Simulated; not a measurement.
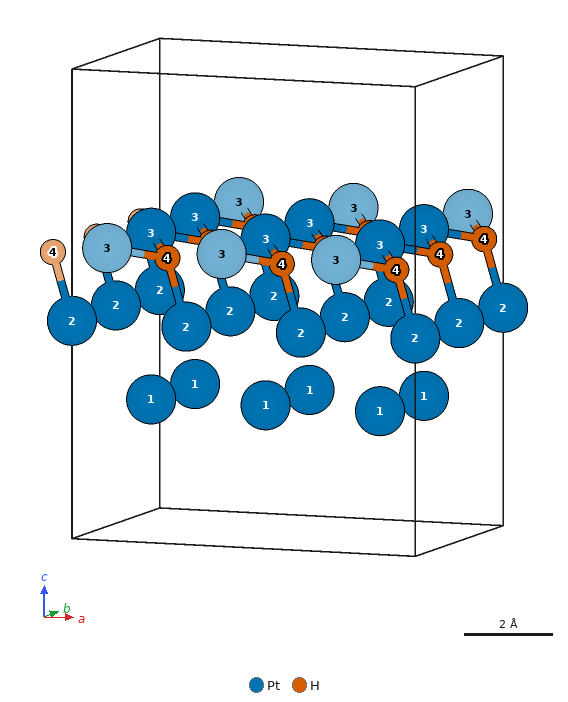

Fig. 1: The input geometry (ball-and-stick view of the 3 × 2 repeat of the cell, with the vacuum cut short, seen slightly off an axis; neighbours outside the cell are drawn fainter; atoms are numbered from 1 in the order of the input).

# Geometry relaxation of Pt3H (part 1 of 2)

System: Pt3H (slab, 4 atoms in the cell).
Method: DFT PBE, scalar-relativistic, plane waves, PAW, PAW set soft_1, no spin polarisation.

The structure derives from an entry of the Crystallography Open Database. The input holds or restrains some coordinates. Figures and captions count atoms from 1; the log counts them from 0 in places.

What the program printed:
```
Engine: dft, x86_64-unknown-linux-gnu
Pseudopotentials: kind: paw
Pseudopotential: Pt, paw, valence charge 18, recommended cutoff 420 eV (normal), [file]
Pseudopotential: H, paw, valence charge 1, recommended cutoff 420 eV (normal), [file]
Functional definition: PBE
  parameter kappa = 0.804
  parameter beta = 0.06672455060314922
  exchange = pbe_x(kappa = kappa, mu = beta*pi^2/3)
  correlation = pbe_c(beta = beta)
Crystal: 4 atoms, lattice volume = 152.492 Å³
Basis set: ecut = 420 eV, 2997 PW (Γ), exchange–correlation on 40×40×270 points (8 copies of the dense FFT grid, shifted against one another)
Bands: 33, of which v1, the nominal top of the filled ones, is band 28 counted from 1 (27 counted from 0)
Symmetry: 2 space group operations
Space group: Pm (ITA 6), of the structure as read, at distance tolerance 5.3e-5 Å
k-points: 25 of 81 (time reversal used)
Non-local potential: Pt, projectors of the file, l = 0: 3, l = 1: 2, l = 2: 2, l = 3: 1
Non-local potential: H, projectors of the file, l = 0: 2, l = 1: 1
PAW form: soft (Blöchl's): semilocal exchange-correlation on the pseudo side does not see the compensation charge
PAW one-centre angular grid: Pt, 590 points (default); XC on 64 Gauss nodes
PAW one-centre angular grid: H, 110 points (default); XC on 64 Gauss nodes
Initial density: superposition of atomic densities (neutral atoms: chi_scale 0, normalization atom)
Initial wavefunctions: pseudopotential atomic-orbital guess
Functional: x = pbe(κ = 0.804, μ = 0.2195149727645171), c = pbe(β = 0.06672455060314922)
SCF iter   1: F=—  HF=-37588.737289 eV  |F-HF|=—  |Δ(HF+E_count)|=         —  Δρ=4.96e-2  dr2=4.00e0  ethr=3.10e-3  p=-0.000 e·Å  D=-1.21e-6 V/Å  ΔV_dip=0.00 eV  dr2_dipole=1.61e-5  V_vac-E_F(+/−)=4.86/4.86 eV  ⟨swp⟩=8.0  Hψ=3875  notcnv=0
efield: sawtooth ramp at fractional position 0.7862 (placed from the atoms, in the widest stretch of the axis that holds none; the zero of the levels goes with the place), width 0.0400; the density the first Hamiltonian is built on has a dipole p = -0.000 e·Å; the dipole correction subtracts the counter field D = -1.21e-6 V/Å, which shifts the + side's vacuum level by +0.00 eV against the − side's; the planar-averaged density in the ramp window peaks in size at 7.6e-6 e/Å³
preconditioner: auto → LDOS  [metal: Δε(μ)=0.002 eV  Ē_g=7.323 eV  σ=0.100 eV  W_gap=0.01  n_scr=26 (ndim 8)  ℏωp=16.7 eV  f_vac=0.618  D(μ)=7.08/eV (n_scr^D=60)  β→1.0]
SCF iter   2: F=—  HF=-37588.431295 eV  |F-HF|=—  |Δ(HF+E_count)|=   3.06e-1  Δρ=3.79e-2  dr2=2.81e0  ethr=3.10e-3  p=-0.006 e·Å  D=-7.23e-3 V/Å  ΔV_dip=0.14 eV  dr2_dipole=5.91e-2  V_vac-E_F(+/−)=5.90/5.76 eV  ⟨swp⟩=3.0  Hψ=2234  notcnv=0  defer=14
SCF iter   3: F=—  HF=-37587.670050 eV  |F-HF|=—  |Δ(HF+E_count)|=   7.61e-1  Δρ=8.84e-3  dr2=1.79e-1  ethr=3.10e-3  p=0.003 e·Å  D=3.08e-3 V/Å  ΔV_dip=-0.06 eV  dr2_dipole=2.62e-3  V_vac-E_F(+/−)=5.82/5.88 eV  ⟨swp⟩=2.0  Hψ=1717  notcnv=0  defer=14
SCF iter   4: F=—  HF=-37587.640959 eV  |F-HF|=—  |Δ(HF+E_count)|=   2.91e-2  Δρ=3.96e-3  dr2=1.13e-1  ethr=3.25e-4  p=0.008 e·Å  D=9.39e-3 V/Å  ΔV_dip=-0.18 eV  dr2_dipole=6.05e-4  V_vac-E_F(+/−)=5.45/5.63 eV  ⟨swp⟩=3.6  Hψ=1885  notcnv=0  defer=14
SCF iter   5: F=—  HF=-37587.636535 eV  |F-HF|=—  |Δ(HF+E_count)|=   4.42e-3  Δρ=2.86e-3  dr2=5.56e-2  ethr=2.05e-4  p=0.005 e·Å  D=6.08e-3 V/Å  ΔV_dip=-0.12 eV  dr2_dipole=1.88e-3  V_vac-E_F(+/−)=5.52/5.64 eV  ⟨swp⟩=1.3  Hψ=842  notcnv=0  defer=14
SCF iter   6: F=—  HF=-37587.633064 eV  |F-HF|=—  |Δ(HF+E_count)|=   3.47e-3  Δρ=1.32e-3  dr2=8.17e-3  ethr=1.01e-4  p=0.007 e·Å  D=8.57e-3 V/Å  ΔV_dip=-0.17 eV  dr2_dipole=8.21e-5  V_vac-E_F(+/−)=5.51/5.68 eV  ⟨swp⟩=1.8  Hψ=848  notcnv=0  defer=14
SCF iter   7: F=—  HF=-37587.633019 eV  |F-HF|=—  |Δ(HF+E_count)|=   4.49e-5  Δρ=4.47e-4  dr2=4.84e-4  ethr=1.49e-5  p=0.006 e·Å  D=7.05e-3 V/Å  ΔV_dip=-0.14 eV  dr2_dipole=5.79e-5  V_vac-E_F(+/−)=5.53/5.67 eV  ⟨swp⟩=2.1  Hψ=1148  notcnv=0  defer=14
SCF iter   8: F=—  HF=-37587.633141 eV  |F-HF|=—  |Δ(HF+E_count)|=   1.22e-4  Δρ=1.42e-4  dr2=2.08e-4  ethr=8.81e-7  p=0.006 e·Å  D=6.69e-3 V/Å  ΔV_dip=-0.13 eV  dr2_dipole=4.38e-5  V_vac-E_F(+/−)=5.54/5.67 eV  ⟨swp⟩=2.2  Hψ=1320  notcnv=0  defer=14
SCF iter   9: F=—  HF=-37587.633138 eV  |F-HF|=—  |Δ(HF+E_count)|=   3.68e-6  Δρ=8.52e-5  dr2=6.41e-5  ethr=3.78e-7  p=0.006 e·Å  D=6.62e-3 V/Å  ΔV_dip=-0.13 eV  dr2_dipole=2.06e-5  V_vac-E_F(+/−)=5.55/5.67 eV  ⟨swp⟩=2.2  Hψ=1122  notcnv=0  defer=14
SCF iter  10: F=—  HF=-37587.633141 eV  |F-HF|=—  |Δ(HF+E_count)|=   2.89e-6  Δρ=6.40e-5  dr2=3.62e-5  ethr=1.17e-7  p=0.006 e·Å  D=6.75e-3 V/Å  ΔV_dip=-0.13 eV  dr2_dipole=2.07e-6  V_vac-E_F(+/−)=5.55/5.68 eV  ⟨swp⟩=2.2  Hψ=1140  notcnv=0  defer=14
SCF iter  11: F=-37587.633133 eV  HF=-37587.633138 eV  |F-HF|=4.41e-6  |Δ(HF+E_count)|=   2.98e-6  Δρ=2.14e-5  dr2=4.09e-6  ethr=2.84e-8  p=0.006 e·Å  D=6.73e-3 V/Å  ΔV_dip=-0.13 eV  dr2_dipole=1.30e-6  V_vac-E_F(+/−)=5.55/5.68 eV  ⟨swp⟩=10.5  Hψ=3961  notcnv=0
SCF 1 converged in 11 iterations: F = -37587.633133 eV  dr2 = 4.09e-6
  greatest PAW one-centre occupation: 1.000 electrons in one spin orbital (limit 2), on the Pt atom at site 1 (counted from 0), in its partial waves of l = 0
relax step   1: F+E_penalty+E_count = -37587.63313319 eV  Δ(F+E_penalty+E_count) = +0.000e0 eV  max|allowed force component| = 1.620e0 eV/Å  Δτ_max = 0.0000 Å  (11 SCF iters, dr2 threshold 1.56e-5 eV, accepted)
Initial density: handed on by an earlier stage of this run
Initial wavefunctions: those handed on with the density
iter 1 solved again at ethr=4.28e-5 eV; its pass at ethr=3.10e-3 eV (dr2=2.35e-2 eV) is discarded
SCF iter   1: F=—  HF=-37587.787695 eV  |F-HF|=—  |Δ(HF+E_count)|=         —  Δρ=4.35e-3  dr2=2.24e-2  ethr=4.28e-5  p=0.006 e·Å  D=6.73e-3 V/Å  ΔV_dip=-0.13 eV  dr2_dipole=4.86e-4  V_vac-E_F(+/−)=5.52/5.65 eV  ⟨swp⟩=2.0  Hψ=3205  notcnv=0  defer=14
efield: sawtooth ramp at fractional position 0.7862 (handed on by an earlier solve), width 0.0400; the density the first Hamiltonian is built on has a dipole p = 0.006 e·Å; the dipole correction subtracts the counter field D = 6.73e-3 V/Å, which shifts the + side's vacuum level by -0.13 eV against the − side's; the planar-averaged density in the ramp window peaks in size at 1.0e-5 e/Å³
preconditioner: auto → LDOS  [metal: Δε(μ)=0.017 eV  Ē_g=7.461 eV  σ=0.100 eV  W_gap=0.09  n_scr=26 (ndim 8)  ℏωp=16.7 eV  f_vac=0.617  D(μ)=6.27/eV (n_scr^D=52)  β→1.0]
SCF iter   2: F=—  HF=-37587.788152 eV  |F-HF|=—  |Δ(HF+E_count)|=   4.57e-4  Δρ=2.23e-3  dr2=1.75e-2  ethr=4.07e-5  p=0.005 e·Å  D=5.56e-3 V/Å  ΔV_dip=-0.11 eV  dr2_dipole=9.41e-5  V_vac-E_F(+/−)=5.56/5.67 eV  ⟨swp⟩=2.3  Hψ=1523  notcnv=0  defer=14
SCF iter   3: F=—  HF=-37587.784249 eV  |F-HF|=—  |Δ(HF+E_count)|=   3.90e-3  Δρ=8.89e-4  dr2=3.85e-3  ethr=3.18e-5  p=0.008 e·Å  D=9.88e-3 V/Å  ΔV_dip=-0.19 eV  dr2_dipole=1.37e-8  V_vac-E_F(+/−)=5.49/5.68 eV  ⟨swp⟩=2.0  Hψ=1487  notcnv=0  defer=14
SCF iter   4: F=—  HF=-37587.783532 eV  |F-HF|=—  |Δ(HF+E_count)|=   7.16e-4  Δρ=3.96e-4  dr2=7.36e-4  ethr=7.00e-6  p=0.007 e·Å  D=8.33e-3 V/Å  ΔV_dip=-0.16 eV  dr2_dipole=5.08e-5  V_vac-E_F(+/−)=5.51/5.67 eV  ⟨swp⟩=2.1  Hψ=1243  notcnv=0  defer=14
SCF iter   5: F=—  HF=-37587.783504 eV  |F-HF|=—  |Δ(HF+E_count)|=   2.83e-5  Δρ=2.64e-4  dr2=3.12e-4  ethr=1.34e-6  p=0.007 e·Å  D=8.62e-3 V/Å  ΔV_dip=-0.17 eV  dr2_dipole=4.74e-6  V_vac-E_F(+/−)=5.51/5.68 eV  ⟨swp⟩=1.4  Hψ=931  notcnv=0  defer=14
SCF iter   6: F=-37587.783463 eV  HF=-37587.783501 eV  |F-HF|=3.78e-5  |Δ(HF+E_count)|=   2.57e-6  Δρ=8.32e-5  dr2=3.59e-5  ethr=1.82e-7  p=0.007 e·Å  D=8.15e-3 V/Å  ΔV_dip=-0.16 eV  dr2_dipole=9.55e-6  V_vac-E_F(+/−)=5.52/5.67 eV  ⟨swp⟩=10.1  Hψ=4127  notcnv=0
SCF 2 converged in 6 iterations: F = -37587.783463 eV  dr2 = 3.59e-5
relax step   2: F+E_penalty+E_count = -37587.78346340 eV  Δ(F+E_penalty+E_count) = -1.503e-1 eV  max|allowed force component| = 1.090e0 eV/Å  Δτ_max = 0.1143 Å  (6 SCF iters, dr2 threshold 1.00e-4 eV, accepted)
SCF iter   1: F=—  HF=-37587.975325 eV  |F-HF|=—  |Δ(HF+E_count)|=         —  Δρ=6.11e-3  dr2=4.42e-2  ethr=1.18e-3  p=0.007 e·Å  D=8.15e-3 V/Å  ΔV_dip=-0.16 eV  dr2_dipole=1.29e-3  V_vac-E_F(+/−)=5.49/5.65 eV  ⟨swp⟩=4.3  Hψ=2298  notcnv=0  defer=14
efield: sawtooth ramp at fractional position 0.7862 (handed on by an earlier solve), width 0.0400; the density the first Hamiltonian is built on has a dipole p = 0.007 e·Å; the dipole correction subtracts the counter field D = 8.15e-3 V/Å, which shifts the + side's vacuum level by -0.16 eV against the − side's; the planar-averaged density in the ramp window peaks in size at 9.8e-6 e/Å³
preconditioner: auto → LDOS  [metal: Δε(μ)=0.020 eV  Ē_g=7.396 eV  σ=0.100 eV  W_gap=0.11  n_scr=26 (ndim 8)  ℏωp=16.7 eV  f_vac=0.616  D(μ)=6.26/eV (n_scr^D=52)  β→1.0]
SCF iter   2: F=—  HF=-37587.975805 eV  |F-HF|=—  |Δ(HF+E_count)|=   4.80e-4  Δρ=2.81e-3  dr2=3.18e-2  ethr=8.04e-5  p=0.004 e·Å  D=5.12e-3 V/Å  ΔV_dip=-0.10 eV  dr2_dipole=5.95e-4  V_vac-E_F(+/−)=5.57/5.67 eV  ⟨swp⟩=3.2  Hψ=1805  notcnv=0  defer=14
SCF iter   3: F=—  HF=-37587.969034 eV  |F-HF|=—  |Δ(HF+E_count)|=   6.77e-3  Δρ=1.18e-3  dr2=7.31e-3  ethr=5.77e-5  p=0.011 e·Å  D=1.29e-2 V/Å  ΔV_dip=-0.25 eV  dr2_dipole=1.21e-5  V_vac-E_F(+/−)=5.42/5.67 eV  ⟨swp⟩=2.4  Hψ=1462  notcnv=0  defer=14
SCF iter   4: F=—  HF=-37587.967573 eV  |F-HF|=—  |Δ(HF+E_count)|=   1.46e-3  Δρ=3.71e-4  dr2=9.21e-4  ethr=1.33e-5  p=0.009 e·Å  D=1.04e-2 V/Å  ΔV_dip=-0.20 eV  dr2_dipole=5.57e-5  V_vac-E_F(+/−)=5.46/5.66 eV  ⟨swp⟩=2.0  Hψ=1221  notcnv=0  defer=14
SCF iter   5: F=—  HF=-37587.967474 eV  |F-HF|=—  |Δ(HF+E_count)|=   9.96e-5  Δρ=2.24e-4  dr2=3.02e-4  ethr=1.67e-6  p=0.008 e·Å  D=1.01e-2 V/Å  ΔV_dip=-0.19 eV  dr2_dipole=2.02e-5  V_vac-E_F(+/−)=5.47/5.66 eV  ⟨swp⟩=2.2  Hψ=1192  notcnv=0  defer=14
SCF iter   6: F=-37587.967399 eV  HF=-37587.967467 eV  |F-HF|=6.77e-5  |Δ(HF+E_count)|=   6.83e-6  Δρ=9.12e-5  dr2=6.27e-5  ethr=1.35e-7  p=0.008 e·Å  D=9.56e-3 V/Å  ΔV_dip=-0.19 eV  dr2_dipole=1.48e-5  V_vac-E_F(+/−)=5.47/5.66 eV  ⟨swp⟩=10.3  Hψ=4097  notcnv=0
SCF 3 converged in 6 iterations: F = -37587.967399 eV  dr2 = 6.27e-5
relax step   3: F+E_penalty+E_count = -37587.96739902 eV  Δ(F+E_penalty+E_count) = -1.839e-1 eV  max|allowed force component| = 8.883e-1 eV/Å  Δτ_max = 0.1950 Å  (6 SCF iters, dr2 threshold 7.42e-5 eV, accepted)
SCF iter   1: F=—  HF=-37588.150286 eV  |F-HF|=—  |Δ(HF+E_count)|=         —  Δρ=5.43e-3  dr2=3.45e-2  ethr=8.04e-4  p=0.008 e·Å  D=9.56e-3 V/Å  ΔV_dip=-0.18 eV  dr2_dipole=3.93e-4  V_vac-E_F(+/−)=5.46/5.65 eV  ⟨swp⟩=4.2  Hψ=2361  notcnv=0  defer=14
efield: sawtooth ramp at fractional position 0.7862 (handed on by an earlier solve), width 0.0400; the density the first Hamiltonian is built on has a dipole p = 0.008 e·Å; the dipole correction subtracts the counter field D = 9.56e-3 V/Å, which shifts the + side's vacuum level by -0.18 eV against the − side's; the planar-averaged density in the ramp window peaks in size at 7.4e-6 e/Å³
preconditioner: auto → LDOS  [metal: Δε(μ)=0.019 eV  Ē_g=7.344 eV  σ=0.100 eV  W_gap=0.11  n_scr=26 (ndim 8)  ℏωp=16.7 eV  f_vac=0.615  D(μ)=6.58/eV (n_scr^D=60)  β→1.0]
SCF iter   2: F=—  HF=-37588.150144 eV  |F-HF|=—  |Δ(HF+E_count)|=   1.42e-4  Δρ=2.14e-3  dr2=2.02e-2  ethr=6.28e-5  p=0.004 e·Å  D=5.24e-3 V/Å  ΔV_dip=-0.10 eV  dr2_dipole=1.18e-3  V_vac-E_F(+/−)=5.56/5.66 eV  ⟨swp⟩=2.8  Hψ=1641  notcnv=0  defer=14
SCF iter   3: F=—  HF=-37588.146822 eV  |F-HF|=—  |Δ(HF+E_count)|=   3.32e-3  Δρ=1.01e-3  dr2=5.25e-3  ethr=3.68e-5  p=0.009 e·Å  D=1.07e-2 V/Å  ΔV_dip=-0.21 eV  dr2_dipole=5.30e-5  V_vac-E_F(+/−)=5.45/5.65 eV  ⟨swp⟩=2.3  Hψ=1462  notcnv=0  defer=14
SCF iter   4: F=—  HF=-37588.145863 eV  |F-HF|=—  |Δ(HF+E_count)|=   9.59e-4  Δρ=3.32e-4  dr2=6.57e-4  ethr=9.55e-6  p=0.008 e·Å  D=9.88e-3 V/Å  ΔV_dip=-0.19 eV  dr2_dipole=5.69e-5  V_vac-E_F(+/−)=5.46/5.65 eV  ⟨swp⟩=2.0  Hψ=1188  notcnv=0  defer=14
SCF iter   5: F=—  HF=-37588.145808 eV  |F-HF|=—  |Δ(HF+E_count)|=   5.53e-5  Δρ=1.32e-4  dr2=2.26e-4  ethr=1.19e-6  p=0.008 e·Å  D=9.53e-3 V/Å  ΔV_dip=-0.18 eV  dr2_dipole=4.05e-5  V_vac-E_F(+/−)=5.47/5.65 eV  ⟨swp⟩=2.3  Hψ=1204  notcnv=0  defer=14
SCF iter   6: F=-37588.145773 eV  HF=-37588.145796 eV  |F-HF|=2.25e-5  |Δ(HF+E_count)|=   1.20e-5  Δρ=6.06e-5  dr2=2.40e-5  ethr=1.82e-7  p=0.008 e·Å  D=9.49e-3 V/Å  ΔV_dip=-0.18 eV  dr2_dipole=4.08e-6  V_vac-E_F(+/−)=5.47/5.65 eV  ⟨swp⟩=10.8  Hψ=4119  notcnv=0
SCF 4 converged in 6 iterations: F = -37588.145773 eV  dr2 = 2.40e-5
relax step   4: F+E_penalty+E_count = -37588.14577310 eV  Δ(F+E_penalty+E_count) = -1.784e-1 eV  max|allowed force component| = 9.464e-1 eV/Å  Δτ_max = 0.1950 Å  (6 SCF iters, dr2 threshold 1.00e-4 eV, accepted)
SCF iter   1: F=—  HF=-37588.334310 eV  |F-HF|=—  |Δ(HF+E_count)|=         —  Δρ=5.20e-3  dr2=3.41e-2  ethr=6.28e-4  p=0.008 e·Å  D=9.49e-3 V/Å  ΔV_dip=-0.18 eV  dr2_dipole=6.16e-5  V_vac-E_F(+/−)=5.47/5.65 eV  ⟨swp⟩=4.2  Hψ=2407  notcnv=0  defer=14
efield: sawtooth ramp at fractional position 0.7862 (handed on by an earlier solve), width 0.0400; the density the first Hamiltonian is built on has a dipole p = 0.008 e·Å; the dipole correction subtracts the counter field D = 9.49e-3 V/Å, which shifts the + side's vacuum level by -0.18 eV against the − side's; the planar-averaged density in the ramp window peaks in size at 1.0e-5 e/Å³
preconditioner: auto → LDOS  [metal: Δε(μ)=0.010 eV  Ē_g=7.302 eV  σ=0.100 eV  W_gap=0.06  n_scr=26 (ndim 8)  ℏωp=16.7 eV  f_vac=0.614  D(μ)=6.80/eV (n_scr^D=60)  β→1.0]
SCF iter   2: F=—  HF=-37588.333408 eV  |F-HF|=—  |Δ(HF+E_count)|=   9.02e-4  Δρ=1.98e-3  dr2=1.65e-2  ethr=6.19e-5  p=0.004 e·Å  D=4.83e-3 V/Å  ΔV_dip=-0.09 eV  dr2_dipole=1.51e-3  V_vac-E_F(+/−)=5.61/5.71 eV  ⟨swp⟩=2.2  Hψ=1518  notcnv=0  defer=14
SCF iter   3: F=—  HF=-37588.331263 eV  |F-HF|=—  |Δ(HF+E_count)|=   2.15e-3  Δρ=8.51e-4  dr2=3.67e-3  ethr=3.00e-5  p=0.008 e·Å  D=9.15e-3 V/Å  ΔV_dip=-0.18 eV  dr2_dipole=1.41e-4  V_vac-E_F(+/−)=5.52/5.70 eV  ⟨swp⟩=2.0  Hψ=1336  notcnv=0  defer=14
SCF iter   4: F=—  HF=-37588.330686 eV  |F-HF|=—  |Δ(HF+E_count)|=   5.77e-4  Δρ=2.94e-4  dr2=4.39e-4  ethr=6.68e-6  p=0.008 e·Å  D=9.01e-3 V/Å  ΔV_dip=-0.17 eV  dr2_dipole=9.75e-5  V_vac-E_F(+/−)=5.53/5.70 eV  ⟨swp⟩=2.1  Hψ=1218  notcnv=0  defer=14
SCF iter   5: F=—  HF=-37588.330664 eV  |F-HF|=—  |Δ(HF+E_count)|=   2.17e-5  Δρ=1.22e-4  dr2=2.34e-4  ethr=7.97e-7  p=0.008 e·Å  D=9.19e-3 V/Å  ΔV_dip=-0.18 eV  dr2_dipole=5.77e-5  V_vac-E_F(+/−)=5.53/5.71 eV  ⟨swp⟩=2.1  Hψ=1188  notcnv=0  defer=14
SCF iter   6: F=-37588.330639 eV  HF=-37588.330653 eV  |F-HF|=1.42e-5  |Δ(HF+E_count)|=   1.07e-5  Δρ=5.31e-5  dr2=1.66e-5  ethr=1.82e-7  p=0.008 e·Å  D=9.52e-3 V/Å  ΔV_dip=-0.18 eV  dr2_dipole=2.77e-6  V_vac-E_F(+/−)=5.53/5.71 eV  ⟨swp⟩=11.1  Hψ=3935  notcnv=0
SCF 5 converged in 6 iterations: F = -37588.330639 eV  dr2 = 1.66e-5
relax step   5: F+E_penalty+E_count = -37588.33063925 eV  Δ(F+E_penalty+E_count) = -1.849e-1 eV  max|allowed force component| = 9.179e-1 eV/Å  Δτ_max = 0.1950 Å  (6 SCF iters, dr2 threshold 1.00e-4 eV, accepted)
SCF iter   1: F=—  HF=-37588.487011 eV  |F-HF|=—  |Δ(HF+E_count)|=         —  Δρ=4.75e-3  dr2=3.05e-2  ethr=6.19e-4  p=0.008 e·Å  D=9.52e-3 V/Å  ΔV_dip=-0.18 eV  dr2_dipole=1.32e-3  V_vac-E_F(+/−)=5.52/5.71 eV  ⟨swp⟩=4.2  Hψ=2433  notcnv=0  defer=13
efield: sawtooth ramp at fractional position 0.7862 (handed on by an earlier solve), width 0.0400; the density the first Hamiltonian is built on has a dipole p = 0.008 e·Å; the dipole correction subtracts the counter field D = 9.52e-3 V/Å, which shifts the + side's vacuum level by -0.18 eV against the − side's; the planar-averaged density in the ramp window peaks in size at 8.9e-6 e/Å³
preconditioner: auto → LDOS  [metal: Δε(μ)=0.004 eV  Ē_g=7.205 eV  σ=0.100 eV  W_gap=0.02  n_scr=26 (ndim 8)  ℏωp=16.7 eV  f_vac=0.612  D(μ)=6.50/eV (n_scr^D=60)  β→1.0]
SCF iter   2: F=—  HF=-37588.487583 eV  |F-HF|=—  |Δ(HF+E_count)|=   5.72e-4  Δρ=1.61e-3  dr2=1.42e-2  ethr=5.54e-5  p=0.004 e·Å  D=4.84e-3 V/Å  ΔV_dip=-0.09 eV  dr2_dipole=2.59e-3  V_vac-E_F(+/−)=5.66/5.75 eV  ⟨swp⟩=2.0  Hψ=1479  notcnv=0  defer=14
SCF iter   3: F=—  HF=-37588.486128 eV  |F-HF|=—  |Δ(HF+E_count)|=   1.45e-3  Δρ=9.52e-4  dr2=4.03e-3  ethr=2.58e-5  p=0.010 e·Å  D=1.20e-2 V/Å  ΔV_dip=-0.23 eV  dr2_dipole=8.65e-5  V_vac-E_F(+/−)=5.51/5.74 eV  ⟨swp⟩=2.0  Hψ=1294  notcnv=0  defer=14
SCF iter   4: F=—  HF=-37588.485541 eV  |F-HF|=—  |Δ(HF+E_count)|=   5.87e-4  Δρ=3.67e-4  dr2=5.69e-4  ethr=7.33e-6  p=0.009 e·Å  D=1.12e-2 V/Å  ΔV_dip=-0.22 eV  dr2_dipole=9.45e-5  V_vac-E_F(+/−)=5.53/5.74 eV  ⟨swp⟩=2.0  Hψ=1185  notcnv=0  defer=14
SCF iter   5: F=—  HF=-37588.485503 eV  |F-HF|=—  |Δ(HF+E_count)|=   3.84e-5  Δρ=1.34e-4  dr2=2.36e-4  ethr=1.04e-6  p=0.009 e·Å  D=1.10e-2 V/Å  ΔV_dip=-0.21 eV  dr2_dipole=5.21e-5  V_vac-E_F(+/−)=5.54/5.75 eV  ⟨swp⟩=2.0  Hψ=1169  notcnv=0  defer=14
SCF iter   6: F=-37588.485487 eV  HF=-37588.485493 eV  |F-HF|=6.38e-6  |Δ(HF+E_count)|=   9.73e-6  Δρ=4.87e-5  dr2=8.11e-6  ethr=1.82e-7  p=0.009 e·Å  D=1.11e-2 V/Å  ΔV_dip=-0.21 eV  dr2_dipole=1.06e-6  V_vac-E_F(+/−)=5.53/5.75 eV  ⟨swp⟩=11.2  Hψ=3983  notcnv=0
SCF 6 converged in 6 iterations: F = -37588.485487 eV  dr2 = 8.11e-6
```

The PBE relaxation behind this (4 atoms in its input) took 1.7 min on one thread of Intel Xeon Platinum 8259CL (Skylake/Cascade Lake), with a peak memory of 0.46 GiB. Command: `dft run input.yaml --threads 1 --pin off --max-ram 3072MiB --backend cpu --events-out ev --progress --plain --runs-dir out`. The host was shared, and the program was a development build.
